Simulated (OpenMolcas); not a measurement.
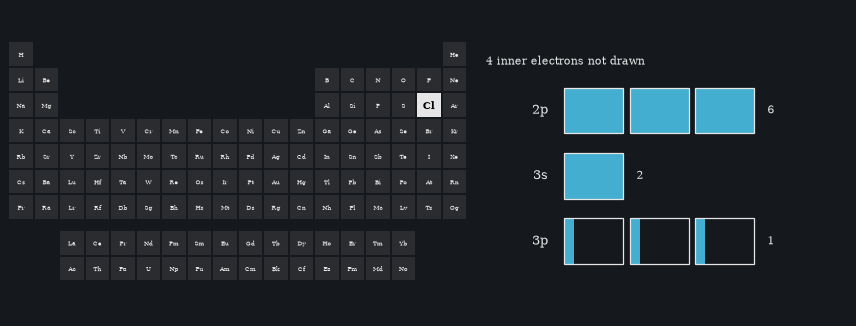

*Left, the place of chlorine in the periodic table; right, the outer shells of the leading configuration of the lowest level: a box for each of the 2l + 1 orbitals, shaded by the share of the shell that is filled, with the electron count at the right.*

# Multiconfigurational calculation for Cl⁴⁺

System: Cl⁴⁺.
Method: state-averaged XMS-RASPT2, IPEA shift 0, sigma1 shift 0.5 hartree, closed shells 2s 2p correlated, active space 3 electrons in the shells 3s 3p 3d; RAS3 3d with at most 2 electrons, basis ANO-R1, X2C scalar Hamiltonian, spin-orbit coupling by RASSI with atomic mean-field integrals (OpenMolcas).

Input:
```
&GATEWAY
Coord
1

Cl 0.0 0.0 0.0
Basis=ANO-R1
Group=XYZ
NoMove
AngMom=0.0 0.0 0.0
AMFI
&SEWARD
&RASSCF
FileOrb=start.orb
Symmetry=2
Spin=4
nActEl=3 0 0
Inactive=2 3
Ras2=1 3
CIRoot=1 1 1
SDav=1
CIMx=300
Iter=120 100
PrWF=0.3
OrbListing=Nothing
MaxOrb=0
Atom
>>> COPY $Project.JobIph JOBPRE
&RASSCF
FileOrb=start.orb
Symmetry=2
Spin=4
nActEl=3 0 2
Inactive=2 3
Ras2=1 3
Ras3=5 0
CIRoot=1 1 1
SDav=46
CIMx=300
Iter=120 100
PrWF=0.3
OrbListing=Nothing
MaxOrb=0
Thrs=2.0e-7 1.0e-1 5.0e-4
Atom
>>> COPY $Project.JobIph JOB001
&RASSCF
FileOrb=start.orb
Symmetry=2
Spin=2
nActEl=3 0 2
Inactive=2 3
Ras2=1 3
Ras3=5 0
CIRoot=11 11 1
SDav=116
CIMx=300
Iter=120 100
PrWF=0.3
OrbListing=Nothing
MaxOrb=0
Thrs=2.0e-7 1.0e-1 5.0e-4
Atom
>>> COPY $Project.JobIph JOB002
&RASSCF
FileOrb=start.orb
Symmetry=1
Spin=4
nActEl=3 0 2
Inactive=2 3
Ras2=1 3
Ras3=5 0
CIRoot=3 3 1
SDav=28
CIMx=300
Iter=120 100
PrWF=0.3
OrbListing=Nothing
MaxOrb=0
Thrs=2.0e-7 1.0e-1 5.0e-4
Atom
>>> COPY $Project.JobIph JOB003
&RASSCF
FileOrb=start.orb
Symmetry=1
Spin=2
nActEl=3 0 2
Inactive=2 3
Ras2=1 3
Ras3=5 0
CIRoot=9 9 1
SDav=84
CIMx=300
Iter=120 100
PrWF=0.3
OrbListing=Nothing
MaxOrb=0
Thrs=2.0e-7 1.0e-1 5.0e-4
Atom
>>> COPY $Project.JobIph JOB004
&RASSI
NrOfJobIphs=4 1 11 3 9
1
1 2 3 4 5 6 7 8 9 10 11
1 2 3
1 2 3 4 5 6 7 8 9
IphNames
JOB001
JOB002
JOB003
JOB004
EJob
SpinOrbit
DIPRint=1.0
SOCoupling=1000.0
Subsets=2
MEES
Property=10
'ANGMOM' 1 'ANGMOM' 2 'ANGMOM' 3 'MLTPL  1' 1 'MLTPL  1' 2 'MLTPL  1' 3
'AMFI' 1 'AMFI' 2 'AMFI' 3 'MLTPL  2' 6
SOProperty=3
'ANGMOM' 1 'ANGMOM' 2 'ANGMOM' 3
>>> COPY JOB001 $Project.JobIph
&CASPT2
Multistate=1 1
Frozen=1 0
IPEA=0.0
Sig1=0.5
MaxIter=60
WThr=0.0 0.3 0.05
PrWF=0.5
NoMix
>>> COPY JOB002 $Project.JobIph
&CASPT2
XMultistate=11 1 2 3 4 5 6 7 8 9 10 11
Frozen=1 0
IPEA=0.0
Sig1=0.5
MaxIter=60
WThr=0.0 0.3 0.05
PrWF=0.5
NoMix
>>> COPY JOB003 $Project.JobIph
&CASPT2
XMultistate=3 1 2 3
Frozen=1 0
IPEA=0.0
Sig1=0.5
MaxIter=60
WThr=0.0 0.3 0.05
PrWF=0.5
NoMix
>>> COPY JOB004 $Project.JobIph
&CASPT2
XMultistate=9 1 2 3 4 5 6 7 8 9
Frozen=1 0
IPEA=0.0
Sig1=0.5
MaxIter=60
WThr=0.0 0.3 0.05
PrWF=0.5
NoMix
```

The file start.orb holds starting orbitals from an earlier step. A driver script formed the levels outside the program, from RASSI's spin-orbit matrix and the CASPT2 energies (for multi-state variants, the effective Hamiltonian), averaged over the components of each term or state. The log and the time are those of the CASPT2 step.

Hardware: 1 CPU thread, shared host.

Run as:
```bash
OMP_NUM_THREADS=1 MOLCAS_MEM=2252 MOLCAS_PROJECT=a pymolcas a.inp > a.log  # once for each step of the input, in one work folder
```

Output (extracts):
```
--- CASPT2 ---
Orbital specifications:
      -----------------------

      Symmetry species                           1   2
                                                ag  au
      Frozen orbitals                            1   0
      Inactive orbitals                          1   3
      Active orbitals                            6   3
      Secondary orbitals                         1   3
      Deleted orbitals                           0   0
      Number of basis functions                  9   9
Type of calculation                        SS-CASPT2
      Fock operator                              state-specific
      IPEA shift                                 0.00
      Real shift                                 0.00
      Imaginary shift                            0.00
      Sigma^1 regularizer                        0.50
      The input orbitals will be transformed to quasi-canonical
Reference energy:        -455.2782557062
      E2 (Non-variational):      -0.0086507908
      Shift correction:          -0.0000031897
      E2 (Variational):          -0.0086539806
      Total energy:            -455.2869096867
      Residual norm:              0.0000000735
      Reference weight:           0.99913
      Contributions to the CASPT2 correlation energy
      Active & Virtual Only:         -0.0007965476
      One Inactive Excited:          -0.0036202467
      Two Inactive Excited:          -0.0042339965
::    CASPT2 Root  1     Total energy:   -455.28690969
--- CASPT2 ---
Orbital specifications:
      -----------------------

      Symmetry species                           1   2
                                                ag  au
      Frozen orbitals                            1   0
      Inactive orbitals                          1   3
      Active orbitals                            6   3
      Secondary orbitals                         1   3
      Deleted orbitals                           0   0
      Number of basis functions                  9   9
Type of calculation                        XMS-CASPT2
      Fock operator                              state-average
      IPEA shift                                 0.00
      Real shift                                 0.00
      Imaginary shift                            0.00
      Sigma^1 regularizer                        0.50
      The input orbitals will be transformed to quasi-canonical
      The input states will be rotated to diagonalize the Fock operator
Reference energy:        -456.2859130035
      E2 (Non-variational):      -0.0094168174
      Shift correction:          -0.0000110963
      E2 (Variational):          -0.0094279137
      Total energy:            -456.2953409172
      Residual norm:              0.0000000159
      Reference weight:           0.99895
      Contributions to the CASPT2 correlation energy
      Active & Virtual Only:         -0.0012372456
      One Inactive Excited:          -0.0028697324
      Two Inactive Excited:          -0.0053098394
Reference energy:        -456.2859130035
      E2 (Non-variational):      -0.0094168174
      Shift correction:          -0.0000110963
      E2 (Variational):          -0.0094279137
      Total energy:            -456.2953409172
      Residual norm:              0.0000000159
      Reference weight:           0.99895
      Contributions to the CASPT2 correlation energy
      Active & Virtual Only:         -0.0012372456
      One Inactive Excited:          -0.0028697324
      Two Inactive Excited:          -0.0053098394
::    XMS-CASPT2 Root  1     Total energy:   -456.29494879
::    XMS-CASPT2 Root  2     Total energy:   -456.29494879
::    XMS-CASPT2 Root  3     Total energy:   -456.29494879
::    XMS-CASPT2 Root  4     Total energy:   -455.31896146
::    XMS-CASPT2 Root  5     Total energy:   -455.31896141
::    XMS-CASPT2 Root  6     Total energy:   -455.31896137
::    XMS-CASPT2 Root  7     Total energy:   -455.31896130
::    XMS-CASPT2 Root  8     Total energy:   -455.31896117
::    XMS-CASPT2 Root  9     Total energy:   -455.17487378
::    XMS-CASPT2 Root 10     Total energy:   -455.17487378
::    XMS-CASPT2 Root 11     Total energy:   -455.17487378
--- CASPT2 ---
Orbital specifications:
      -----------------------

      Symmetry species                           1   2
                                                ag  au
      Frozen orbitals                            1   0
      Inactive orbitals                          1   3
      Active orbitals                            6   3
      Secondary orbitals                         1   3
      Deleted orbitals                           0   0
      Number of basis functions                  9   9
Type of calculation                        XMS-CASPT2
      Fock operator                              state-average
      IPEA shift                                 0.00
      Real shift                                 0.00
      Imaginary shift                            0.00
      Sigma^1 regularizer                        0.50
      The input orbitals will be transformed to quasi-canonical
      The input states will be rotated to diagonalize the Fock operator
Reference energy:        -455.9266191304
      E2 (Non-variational):      -0.0072972461
      Shift correction:          -0.0000015213
      E2 (Variational):          -0.0072987674
      Total energy:            -455.9339178978
      Residual norm:              0.0000000506
      Reference weight:           0.99939
      Contributions to the CASPT2 correlation energy
      Active & Virtual Only:         -0.0003672072
      One Inactive Excited:          -0.0023049977
      Two Inactive Excited:          -0.0046250413
Reference energy:        -455.9266191304
      E2 (Non-variational):      -0.0072972461
      Shift correction:          -0.0000015213
      E2 (Variational):          -0.0072987674
      Total energy:            -455.9339178978
      Residual norm:              0.0000000506
      Reference weight:           0.99939
      Contributions to the CASPT2 correlation energy
      Active & Virtual Only:         -0.0003672072
      One Inactive Excited:          -0.0023049977
      Two Inactive Excited:          -0.0046250413
::    XMS-CASPT2 Root  1     Total energy:   -455.93391790
::    XMS-CASPT2 Root  2     Total energy:   -455.93391790
::    XMS-CASPT2 Root  3     Total energy:   -455.93391790
--- CASPT2 ---
Orbital specifications:
      -----------------------

      Symmetry species                           1   2
                                                ag  au
      Frozen orbitals                            1   0
      Inactive orbitals                          1   3
      Active orbitals                            6   3
      Secondary orbitals                         1   3
      Deleted orbitals                           0   0
      Number of basis functions                  9   9
Type of calculation                        XMS-CASPT2
      Fock operator                              state-average
      IPEA shift                                 0.00
      Real shift                                 0.00
      Imaginary shift                            0.00
      Sigma^1 regularizer                        0.50
      The input orbitals will be transformed to quasi-canonical
      The input states will be rotated to diagonalize the Fock operator
Reference energy:        -455.7876144847
      E2 (Non-variational):      -0.0087674914
      Shift correction:          -0.0000219160
      E2 (Variational):          -0.0087894074
      Total energy:            -455.7964038921
      Residual norm:              0.0000000216
      Reference weight:           0.99900
      Contributions to the CASPT2 correlation energy
      Active & Virtual Only:         -0.0010604790
      One Inactive Excited:          -0.0026086681
      Two Inactive Excited:          -0.0050983443
Reference energy:        -455.7876144847
      E2 (Non-variational):      -0.0087674749
      Shift correction:          -0.0000219160
      E2 (Variational):          -0.0087893909
      Total energy:            -455.7964038756
      Residual norm:              0.0000000217
      Reference weight:           0.99900
      Contributions to the CASPT2 correlation energy
      Active & Virtual Only:         -0.0010604781
      One Inactive Excited:          -0.0026086631
      Two Inactive Excited:          -0.0050983337
::    XMS-CASPT2 Root  1     Total energy:   -455.79640513
::    XMS-CASPT2 Root  2     Total energy:   -455.79640475
::    XMS-CASPT2 Root  3     Total energy:   -455.79640387
::    XMS-CASPT2 Root  4     Total energy:   -455.79640306
::    XMS-CASPT2 Root  5     Total energy:   -455.79640260
::    XMS-CASPT2 Root  6     Total energy:   -455.63849716
::    XMS-CASPT2 Root  7     Total energy:   -455.58927981
::    XMS-CASPT2 Root  8     Total energy:   -455.58927981
::    XMS-CASPT2 Root  9     Total energy:   -455.58927981
```

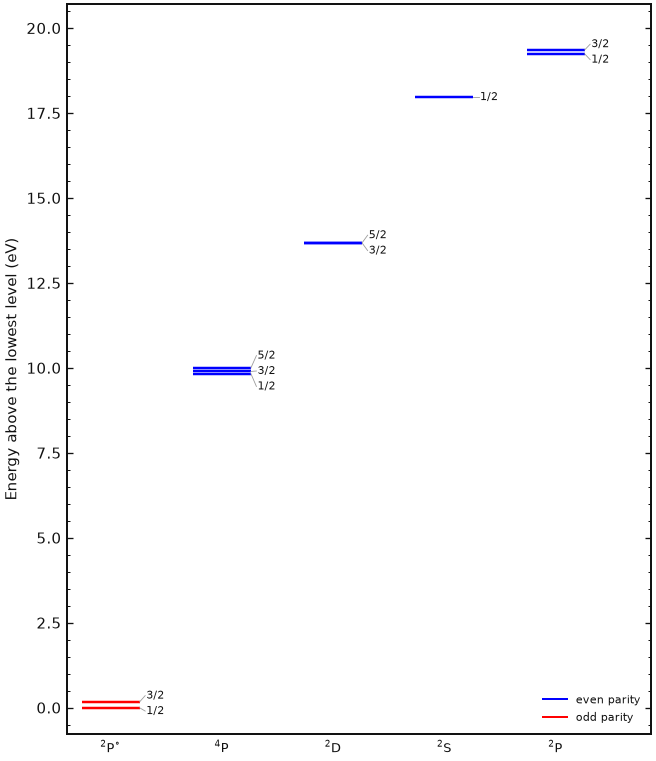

*Level diagram of Cl⁴⁺ (chlorine, Z = 17).*

The lowest level is 3s² 3p ²P°₁/₂. The first excited level, 3s² 3p ²P°₃/₂, lies at 0.173 eV. Among those computed, the lowest level of opposite parity, 3s 3p² ⁴P₁/₂, is at 9.84 eV. The leading LS term holds 100 % of a level on average. The ground level has g = 0.666. Spin-orbit coupling puts the ground level 0.116 eV below the lowest spin-free term.

```csv
Configuration,Level,E (eV)
3s² 3p,²P°₁/₂,0
3s² 3p,²P°₃/₂,0.1733
3s 3p²,⁴P₁/₂,9.836
3s 3p²,⁴P₃/₂,9.899
3s 3p²,⁴P₅/₂,9.999
3s 3p²,²D₃/₂,13.68
3s 3p²,²D₅/₂,13.68
3s 3p²,²S₁/₂,17.97
3s 3p²,²P₁/₂,19.25
3s 3p²,²P₃/₂,19.36
```

Results in brief:

- outcome: converged
- lowest level: 3s² 3p ²P°₁/₂
- first excited level: 3s² 3p ²P°₃/₂, 1,398 cm⁻¹
- energy of the lowest spin-free term: −456.29495 hartree
- energy of the lowest spin-orbit level: −456.29920 hartree
- CASPT2 correlation energy: −0.0090 hartree
- largest spread among components of a term: 0.6 cm⁻¹
- lowest reference weight: 0.998
- wall time: 13 s

Remarks:

Limits: extra active shells serve correlation only, their own levels not computed; small basis contracted for the neutral atom, rough for a high charge; only configurations of the active space are included.
